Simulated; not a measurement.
# Run report: MgO, molecular dynamics (part 1 of 3)

MgO (slab, 24 atoms in the cell), computed with DFT PBE, scalar-relativistic, plane waves, PAW, PAW set soft_1, no spin polarisation.

The structure derives from an entry of the Crystallography Open Database. The input holds or restrains some coordinates. It belongs to a series of runs on one base structure; here: dynamics from the start.

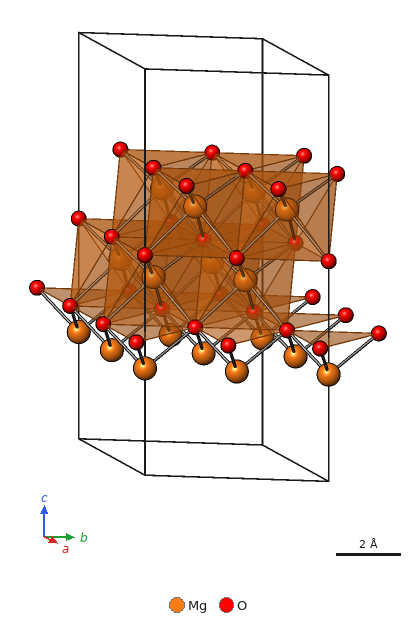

**Figure 1.** The input geometry (polyhedral view of the cell of the calculation, with the vacuum cut short, seen slightly off an axis; polyhedra are completed across the faces of the cell). An atom can appear more than once, as a periodic image.

## Input
```yaml
accuracy: low
crystal:
  lattice:
    - [5.87733, 0.0, 0.0]
    - [2.938665, 5.089917, 0.0]
    - [0.0, 0.0, 18.998525]
  atoms:
    - { symbol: Mg, position: [0.0, 0.0, 0.0526357] }
    - { symbol: O, position: [0.33333332, 0.83333334, 0.1157829] }
    - { symbol: Mg, position: [0.0, 0.5, 0.0526357] }
    - { symbol: O, position: [0.33333333, 0.33333334, 0.1157829] }
    - { symbol: Mg, position: [0.49999999, 1.00000001, 0.0526357] }
    - { symbol: O, position: [0.83333332, 0.83333334, 0.1157829] }
    - { symbol: Mg, position: [0.49999999, 0.5, 0.0526357] }
    - { symbol: O, position: [0.83333332, 0.33333334, 0.1157829] }
    - { symbol: Mg, position: [0.66666666, 0.66666667, 0.18890066] }
    - { symbol: O, position: [0.99999999, 0.5, 0.24535989] }
    - { symbol: Mg, position: [0.66666666, 0.16666667, 0.18890066] }
    - { symbol: O, position: [0.99999998, 1.00000001, 0.24535989] }
    - { symbol: Mg, position: [0.16666666, 0.66666667, 0.18890066] }
    - { symbol: O, position: [0.49999999, 0.5, 0.24535989] }
    - { symbol: Mg, position: [0.16666666, 0.16666667, 0.18890066] }
    - { symbol: O, position: [0.49999999, 1.00000001, 0.24535989] }
    - { symbol: Mg, position: [0.33333333, 0.33333334, 0.32106604] }
    - { symbol: O, position: [0.66666666, 0.16666667, 0.3748699] }
    - { symbol: Mg, position: [0.33333332, 0.83333334, 0.32106604] }
    - { symbol: O, position: [0.66666666, 0.66666667, 0.3748699] }
    - { symbol: Mg, position: [0.83333332, 0.33333334, 0.32106604] }
    - { symbol: O, position: [0.16666666, 0.16666667, 0.3748699] }
    - { symbol: Mg, position: [0.83333332, 0.83333334, 0.32106604] }
    - { symbol: O, position: [0.16666666, 0.66666667, 0.3748699] }
basis:
  ecutwfc: 420.0
kpoints:
  mp_grid: { grid: [2, 2, 1] }
hamiltonian:
  xc: pbe
  pseudopotentials: { kind: paw, paw: { folder: soft_1 } }
scf:
  occupations: { method: fermi_dirac, width: 0.05 }
  lower_state_search: "off"
md:
  timestep: 1.5
  n_steps: 160
  ensemble: nvt_nose_hoover
  temperature: 1200.0
  initial_velocities: maxwell_boltzmann
  seed: 903433
  nose_hoover: { tau: 200.0, chain_length: 3 }
  constraints: [{ sites: [0, 1, 2, 3, 4, 5, 6, 7] }]
```

Run on 2 threads of Arm Neoverse V1, 24 GiB of memory available, shared host.

Launched with:
```bash
dft run input.yaml --threads 2 --pin off --max-ram 5120MiB --backend cpu --events-out ev --progress --plain --runs-dir out
```

## Log
```
Warning: md: disabling space-group detection — thermal motion breaks the input geometry's symmetry, so no spatial operation reduces the k-mesh or symmetrises the density; time reversal is kept, so that k and −k are solved as one point where they differ and the mesh holds both, and exact exchange and, on two spinor components, a DFT+U term hold to it where the run has them: on two components no moment then forms, and a state that bears one, which a typed moment (crystal.atoms[].spin; refused beside efield: under a hybrid functional) reaches, can lie lower, under hf by electronvolts; crystal.symmetry.detect: false (a key that needs symmetry detection or time reversal refuses this as the deck is read) with time_reversal: false beside it drops time reversal too
Engine: dft, aarch64-unknown-linux-gnu
Pseudopotentials: kind: paw
Pseudopotential: Mg, paw, valence charge 10, recommended cutoff 420 eV (normal), [file]
Pseudopotential: O, paw, valence charge 6, recommended cutoff 420 eV (normal), [file]
Functional definition: PBE
  parameter kappa = 0.804
  parameter beta = 0.06672455060314922
  exchange = pbe_x(kappa = kappa, mu = beta*pi^2/3)
  correlation = pbe_c(beta = beta)
Crystal: 24 atoms, lattice volume = 568.343 Å³
Basis set: ecut = 420 eV, 11055 PW (Γ), exchange–correlation on 80×80×256 points (8 copies of the dense FFT grid, shifted against one another)
Bands: 120, of which v1, the nominal top of the filled ones, is band 96 counted from 1 (95 counted from 0)
Symmetry: 1 space group operations
k-points: 4
Non-local potential: Mg, projectors of the file, l = 0: 3, l = 1: 2, l = 2: 1
Non-local potential: O, projectors of the file, l = 0: 2, l = 1: 2, l = 2: 1
PAW form: soft (Blöchl's): semilocal exchange-correlation on the pseudo side does not see the compensation charge
PAW one-centre angular grid: Mg, 110 points (default); XC on 64 Gauss nodes
PAW one-centre angular grid: O, 110 points (default); XC on 64 Gauss nodes
Initial density: superposition of atomic densities (neutral atoms: chi_scale 0, normalization atom)
Initial wavefunctions: pseudopotential atomic-orbital guess
Functional: x = pbe(κ = 0.804, μ = 0.2195149727645171), c = pbe(β = 0.06672455060314922)
SCF iter   1: F=—  HF=-29943.335926 eV  |F-HF|=—  |Δ(HF+E_count)|=         —  Δρ=1.18e-1  dr2=2.19e2  ethr=3.10e-3  ⟨swp⟩=7.2  Hψ=2061  notcnv=0  defer=57
preconditioner: auto → Resta (q_TF=auto, 2.277 Å⁻¹)  ε∞=1.9  [insulator: Δε(μ)=3.851 eV  Ē_g=16.098 eV  σ=0.050 eV  W_gap=1.00  n_scr=108 (ndim 8)  ℏωp=15.3 eV  f_vac=0.507  D(μ)=0.00/eV (n_scr^D=0)  ε∞_Penn≈1.9  vacuum switching on, ρ_ref=1.9e-2 e/Å³]
SCF iter   2: F=—  HF=-30158.861090 eV  |F-HF|=—  |Δ(HF+E_count)|=    2.16e2  Δρ=2.94e-1  dr2=6.50e3  ethr=3.10e-3  ⟨swp⟩=12.8  Hψ=2979  notcnv=0  defer=73  recentre
preconditioner: auto → LDOS  [insulator: Δε(μ)=0.259 eV  Ē_g=12.441 eV  σ=0.050 eV  W_gap=0.64  n_scr=108 (ndim 8)  ℏωp=14.6 eV  f_vac=0.531  D(μ)=14.31/eV (n_scr^D=78)  ε∞_Penn≈2.4  β→1.0]
SCF iter   3: F=—  HF=-29933.394115 eV  |F-HF|=—  |Δ(HF+E_count)|=    2.25e2  Δρ=8.94e-2  dr2=1.83e2  ethr=3.10e-3  ⟨swp⟩=7.5  Hψ=1286  notcnv=0  defer=61
SCF iter   4: F=—  HF=-29917.017462 eV  |F-HF|=—  |Δ(HF+E_count)|=    1.64e1  Δρ=5.47e-2  dr2=1.31e2  ethr=3.10e-3  ⟨swp⟩=2.2  Hψ=759  notcnv=0  defer=75
SCF iter   5: F=—  HF=-29911.360409 eV  |F-HF|=—  |Δ(HF+E_count)|=    5.66e0  Δρ=4.19e-2  dr2=3.21e1  ethr=3.10e-3  ⟨swp⟩=5.2  Hψ=828  notcnv=0  defer=64
SCF iter   6: F=—  HF=-29910.510629 eV  |F-HF|=—  |Δ(HF+E_count)|=   8.50e-1  Δρ=2.48e-2  dr2=6.42e0  ethr=3.10e-3  ⟨swp⟩=2.0  Hψ=560  notcnv=0  defer=64
SCF iter   7: F=—  HF=-29909.598833 eV  |F-HF|=—  |Δ(HF+E_count)|=   9.12e-1  Δρ=1.07e-2  dr2=2.34e0  ethr=3.10e-3  ⟨swp⟩=3.8  Hψ=555  notcnv=0  defer=64
SCF iter   8: F=—  HF=-29909.430422 eV  |F-HF|=—  |Δ(HF+E_count)|=   1.68e-1  Δρ=5.28e-3  dr2=1.19e0  ethr=1.22e-3  ⟨swp⟩=2.8  Hψ=668  notcnv=0  defer=64
SCF iter   9: F=—  HF=-29909.675168 eV  |F-HF|=—  |Δ(HF+E_count)|=   2.45e-1  Δρ=2.64e-2  dr2=3.36e1  ethr=6.20e-4  ⟨swp⟩=3.0  Hψ=599  notcnv=0  defer=64  recentre
SCF iter  10: F=—  HF=-29909.494307 eV  |F-HF|=—  |Δ(HF+E_count)|=   1.81e-1  Δρ=6.91e-3  dr2=1.97e0  ethr=6.20e-4  ⟨swp⟩=2.0  Hψ=559  notcnv=0  defer=64
SCF iter  11: F=—  HF=-29909.460802 eV  |F-HF|=—  |Δ(HF+E_count)|=   3.35e-2  Δρ=6.17e-3  dr2=1.73e0  ethr=6.20e-4  ⟨swp⟩=1.2  Hψ=418  notcnv=0  defer=64
SCF iter  12: F=—  HF=-29909.420224 eV  |F-HF|=—  |Δ(HF+E_count)|=   4.06e-2  Δρ=4.54e-3  dr2=9.63e-1  ethr=6.20e-4  ⟨swp⟩=1.0  Hψ=416  notcnv=0  defer=64
SCF iter  13: F=—  HF=-29909.402023 eV  |F-HF|=—  |Δ(HF+E_count)|=   1.82e-2  Δρ=3.39e-4  dr2=3.12e-3  ethr=5.02e-4  ⟨swp⟩=1.0  Hψ=416  notcnv=0  defer=64
SCF iter  14: F=—  HF=-29909.401921 eV  |F-HF|=—  |Δ(HF+E_count)|=   1.02e-4  Δρ=7.55e-4  dr2=2.87e-2  ethr=1.62e-6  ⟨swp⟩=2.0  Hψ=754  notcnv=0  defer=64
SCF iter  15: F=—  HF=-29909.402188 eV  |F-HF|=—  |Δ(HF+E_count)|=   2.68e-4  Δρ=1.01e-3  dr2=5.44e-2  ethr=1.62e-6  ⟨swp⟩=1.2  Hψ=417  notcnv=0  defer=64
SCF iter  16: F=—  HF=-29909.401850 eV  |F-HF|=—  |Δ(HF+E_count)|=   3.38e-4  Δρ=6.53e-4  dr2=2.04e-2  ethr=1.62e-6  ⟨swp⟩=1.2  Hψ=417  notcnv=0  defer=64
SCF iter  17: F=—  HF=-29909.401651 eV  |F-HF|=—  |Δ(HF+E_count)|=   2.00e-4  Δρ=8.78e-5  dr2=4.82e-4  ethr=1.62e-6  ⟨swp⟩=1.2  Hψ=420  notcnv=0  defer=64
SCF iter  18: F=—  HF=-29909.401655 eV  |F-HF|=—  |Δ(HF+E_count)|=   4.44e-6  Δρ=5.40e-5  dr2=1.71e-4  ethr=2.51e-7  ⟨swp⟩=1.2  Hψ=465  notcnv=0  defer=64
SCF iter  19: F=—  HF=-29909.401653 eV  |F-HF|=—  |Δ(HF+E_count)|=   2.29e-6  Δρ=2.91e-5  dr2=2.26e-5  ethr=8.91e-8  ⟨swp⟩=1.0  Hψ=416  notcnv=0  defer=64
SCF iter  20: F=—  HF=-29909.402088 eV  |F-HF|=—  |Δ(HF+E_count)|=   4.35e-4  Δρ=1.65e-5  dr2=9.37e-6  ethr=1.18e-8  ⟨swp⟩=1.0  Hψ=416  notcnv=0  defer=64
SCF iter  21: F=—  HF=-29909.402088 eV  |F-HF|=—  |Δ(HF+E_count)|=   4.59e-7  Δρ=7.55e-6  dr2=1.57e-6  ethr=4.88e-9  ⟨swp⟩=1.0  Hψ=432  notcnv=0  defer=64
SCF iter  22: F=—  HF=-29909.402088 eV  |F-HF|=—  |Δ(HF+E_count)|=   8.89e-8  Δρ=2.16e-6  dr2=7.22e-8  ethr=8.18e-10  ⟨swp⟩=1.5  Hψ=450  notcnv=0  defer=64
SCF iter  23: F=—  HF=-29909.402089 eV  |F-HF|=—  |Δ(HF+E_count)|=   3.93e-8  Δρ=1.98e-6  dr2=6.11e-8  ethr=3.76e-11  ⟨swp⟩=2.0  Hψ=588  notcnv=0  defer=64
SCF iter  24: F=-29909.402089 eV  HF=-29909.402089 eV  |F-HF|=1.20e-8  |Δ(HF+E_count)|=   1.94e-9  Δρ=9.93e-7  dr2=1.70e-8  ethr=1.25e-11  ⟨swp⟩=3.2  Hψ=1572  notcnv=0
SCF 1 converged in 24 iterations: F = -29909.402089 eV  dr2 = 1.70e-8
  greatest PAW one-centre occupation: 1.000 electrons in one spin orbital (limit 2), on the Mg atom at site 16 (counted from 0), in its partial waves of l = 0
md step     0: t =     0.00 fs  T =  1200.0 K  F+E_penalty+E_count = -29909.40208850 eV  E_kin = 2.481792 eV  conserved = -29906.92029652 eV  (24 SCF iters)
Initial density: handed on by an earlier stage of this run
Initial wavefunctions: those handed on with the density
iter 1 solved again at ethr=5.07e-4 eV; its pass at ethr=3.10e-3 eV (dr2=9.73e-1 eV) is discarded
SCF iter   1: F=—  HF=-29909.409816 eV  |F-HF|=—  |Δ(HF+E_count)|=         —  Δρ=1.01e-2  dr2=9.83e-1  ethr=5.07e-4  ⟨swp⟩=5.8  Hψ=2292  notcnv=0  defer=1
preconditioner: auto → LDOS  [metal: Δε(μ)=0.026 eV  Ē_g=12.856 eV  σ=0.050 eV  W_gap=0.13  n_scr=108 (ndim 8)  ℏωp=15.3 eV  f_vac=0.511  D(μ)=28.68/eV (n_scr^D=264)  β→1.0]
SCF iter   2: F=—  HF=-29909.383083 eV  |F-HF|=—  |Δ(HF+E_count)|=   2.67e-2  Δρ=6.34e-3  dr2=8.39e-2  ethr=5.07e-4  ⟨swp⟩=3.0  Hψ=658  notcnv=0  defer=15
SCF iter   3: F=—  HF=-29909.375491 eV  |F-HF|=—  |Δ(HF+E_count)|=   7.59e-3  Δρ=3.08e-3  dr2=6.57e-2  ethr=4.37e-5  ⟨swp⟩=2.0  Hψ=701  notcnv=0  defer=16
[...]
md step     1: t =     1.50 fs  T =  1188.4 K  F+E_penalty+E_count = -29909.37800793 eV  E_kin = 2.457845 eV  conserved = -29906.92016296 eV  (14 SCF iters)
[... from here on the SCF iterations and repeated set-up lines of each step are left out, up to the last step ...]
md step     2: t =     3.00 fs  T =  1152.3 K  F+E_penalty+E_count = -29909.30304542 eV  E_kin = 2.383193 eV  conserved = -29906.91985683 eV  (14 SCF iters)
md step     3: t =     4.50 fs  T =  1094.0 K  F+E_penalty+E_count = -29909.18201698 eV  E_kin = 2.262645 eV  conserved = -29906.91939038 eV  (15 SCF iters)
md step     4: t =     6.00 fs  T =  1017.1 K  F+E_penalty+E_count = -29909.02234160 eV  E_kin = 2.103613 eV  conserved = -29906.91878293 eV  (15 SCF iters)
md step     5: t =     7.50 fs  T =   926.3 K  F+E_penalty+E_count = -29908.83371401 eV  E_kin = 1.915772 eV  conserved = -29906.91806352 eV  (9 SCF iters)
md step     6: t =     9.00 fs  T =   827.1 K  F+E_penalty+E_count = -29908.62762130 eV  E_kin = 1.710577 eV  conserved = -29906.91727243 eV  (6 SCF iters)
md step     7: t =    10.50 fs  T =   725.6 K  F+E_penalty+E_count = -29908.41664974 eV  E_kin = 1.500563 eV  conserved = -29906.91646556 eV  (5 SCF iters)
md step     8: t =    12.00 fs  T =   627.8 K  F+E_penalty+E_count = -29908.21357421 eV  E_kin = 1.298434 eV  conserved = -29906.91571260 eV  (4 SCF iters)
md step     9: t =    13.50 fs  T =   539.6 K  F+E_penalty+E_count = -29908.03029332 eV  E_kin = 1.116013 eV  conserved = -29906.91508312 eV  (5 SCF iters)
md step    10: t =    15.00 fs  T =   465.7 K  F+E_penalty+E_count = -29907.87674802 eV  E_kin = 0.963180 eV  conserved = -29906.91463464 eV  (13 SCF iters)
md step    11: t =    16.50 fs  T =   409.5 K  F+E_penalty+E_count = -29907.76002011 eV  E_kin = 0.846975 eV  conserved = -29906.91440339 eV  (7 SCF iters)
md step    12: t =    18.00 fs  T =   372.8 K  F+E_penalty+E_count = -29907.68378647 eV  E_kin = 0.771072 eV  conserved = -29906.91439317 eV  (7 SCF iters)
md step    13: t =    19.50 fs  T =   355.7 K  F+E_penalty+E_count = -29907.64824360 eV  E_kin = 0.735704 eV  conserved = -29906.91457611 eV  (5 SCF iters)
md step    14: t =    21.00 fs  T =   356.9 K  F+E_penalty+E_count = -29907.65049432 eV  E_kin = 0.738034 eV  conserved = -29906.91490518 eV  (7 SCF iters)
md step    15: t =    22.50 fs  T =   373.7 K  F+E_penalty+E_count = -29907.68527703 eV  E_kin = 0.772876 eV  conserved = -29906.91532488 eV  (6 SCF iters)
md step    16: t =    24.00 fs  T =   403.0 K  F+E_penalty+E_count = -29907.74584859 eV  E_kin = 0.833566 eV  conserved = -29906.91577824 eV  (6 SCF iters)
md step    17: t =    25.50 fs  T =   441.4 K  F+E_penalty+E_count = -29907.82483854 eV  E_kin = 0.912799 eV  conserved = -29906.91622310 eV  (5 SCF iters)
md step    18: t =    27.00 fs  T =   485.1 K  F+E_penalty+E_count = -29907.91493919 eV  E_kin = 1.003317 eV  conserved = -29906.91662889 eV  (6 SCF iters)
md step    19: t =    28.50 fs  T =   531.1 K  F+E_penalty+E_count = -29908.00938633 eV  E_kin = 1.098389 eV  conserved = -29906.91697798 eV  (5 SCF iters)
md step    20: t =    30.00 fs  T =   576.4 K  F+E_penalty+E_count = -29908.10223536 eV  E_kin = 1.192082 eV  conserved = -29906.91726867 eV  (16 SCF iters)
md step    21: t =    31.50 fs  T =   618.6 K  F+E_penalty+E_count = -29908.18849065 eV  E_kin = 1.279404 eV  conserved = -29906.91750013 eV  (7 SCF iters)
md step    22: t =    33.00 fs  T =   655.8 K  F+E_penalty+E_count = -29908.26414290 eV  E_kin = 1.356341 eV  conserved = -29906.91767248 eV  (5 SCF iters)
md step    23: t =    34.50 fs  T =   686.5 K  F+E_penalty+E_count = -29908.32616506 eV  E_kin = 1.419854 eV  conserved = -29906.91778933 eV  (5 SCF iters)
md step    24: t =    36.00 fs  T =   709.7 K  F+E_penalty+E_count = -29908.37250075 eV  E_kin = 1.467871 eV  conserved = -29906.91785163 eV  (6 SCF iters)
md step    25: t =    37.50 fs  T =   724.9 K  F+E_penalty+E_count = -29908.40206370 eV  E_kin = 1.499292 eV  conserved = -29906.91785556 eV  (6 SCF iters)
md step    26: t =    39.00 fs  T =   732.1 K  F+E_penalty+E_count = -29908.41475423 eV  E_kin = 1.513999 eV  conserved = -29906.91779992 eV  (5 SCF iters)
md step    27: t =    40.50 fs  T =   731.5 K  F+E_penalty+E_count = -29908.41148507 eV  E_kin = 1.512885 eV  conserved = -29906.91768431 eV  (5 SCF iters)
md step    28: t =    42.00 fs  T =   724.3 K  F+E_penalty+E_count = -29908.39419654 eV  E_kin = 1.497869 eV  conserved = -29906.91750869 eV  (6 SCF iters)
md step    29: t =    43.50 fs  T =   711.7 K  F+E_penalty+E_count = -29908.36582759 eV  E_kin = 1.471869 eV  conserved = -29906.91727715 eV  (5 SCF iters)
md step    30: t =    45.00 fs  T =   695.6 K  F+E_penalty+E_count = -29908.33020214 eV  E_kin = 1.438681 eV  conserved = -29906.91700363 eV  (13 SCF iters)
md step    31: t =    46.50 fs  T =   678.3 K  F+E_penalty+E_count = -29908.29180052 eV  E_kin = 1.402757 eV  conserved = -29906.91670947 eV  (7 SCF iters)
md step    32: t =    48.00 fs  T =   661.9 K  F+E_penalty+E_count = -29908.25541570 eV  E_kin = 1.368858 eV  conserved = -29906.91642411 eV  (6 SCF iters)
md step    33: t =    49.50 fs  T =   648.7 K  F+E_penalty+E_count = -29908.22574683 eV  E_kin = 1.341665 eV  conserved = -29906.91617229 eV  (5 SCF iters)
md step    34: t =    51.00 fs  T =   640.9 K  F+E_penalty+E_count = -29908.20702283 eV  E_kin = 1.325409 eV  conserved = -29906.91596546 eV  (6 SCF iters)
md step    35: t =    52.50 fs  T =   640.0 K  F+E_penalty+E_count = -29908.20276178 eV  E_kin = 1.323625 eV  conserved = -29906.91580648 eV  (4 SCF iters)
md step    36: t =    54.00 fs  T =   647.5 K  F+E_penalty+E_count = -29908.21572645 eV  E_kin = 1.339113 eV  conserved = -29906.91568697 eV  (4 SCF iters)
md step    37: t =    55.50 fs  T =   664.4 K  F+E_penalty+E_count = -29908.24804576 eV  E_kin = 1.374048 eV  conserved = -29906.91559457 eV  (4 SCF iters)
md step    38: t =    57.00 fs  T =   691.5 K  F+E_penalty+E_count = -29908.30138610 eV  E_kin = 1.430144 eV  conserved = -29906.91552217 eV  (5 SCF iters)
md step    39: t =    58.50 fs  T =   729.5 K  F+E_penalty+E_count = -29908.37702285 eV  E_kin = 1.508711 eV  conserved = -29906.91547822 eV  (5 SCF iters)
md step    40: t =    60.00 fs  T =   778.7 K  F+E_penalty+E_count = -29908.47571293 eV  E_kin = 1.610531 eV  conserved = -29906.91548597 eV  (12 SCF iters)
md step    41: t =    61.50 fs  T =   839.2 K  F+E_penalty+E_count = -29908.59737374 eV  E_kin = 1.735537 eV  conserved = -29906.91557820 eV  (6 SCF iters)
md step    42: t =    63.00 fs  T =   910.2 K  F+E_penalty+E_count = -29908.74064818 eV  E_kin = 1.882377 eV  conserved = -29906.91579559 eV  (6 SCF iters)
md step    43: t =    64.50 fs  T =   990.2 K  F+E_penalty+E_count = -29908.90240069 eV  E_kin = 2.047900 eV  conserved = -29906.91619580 eV  (6 SCF iters)
```

The PBE dynamics run behind this (24 atoms in its input) took 19 min (wall time) on 2 threads of Arm Neoverse V1. The machine was shared with other jobs. The program was a development build.
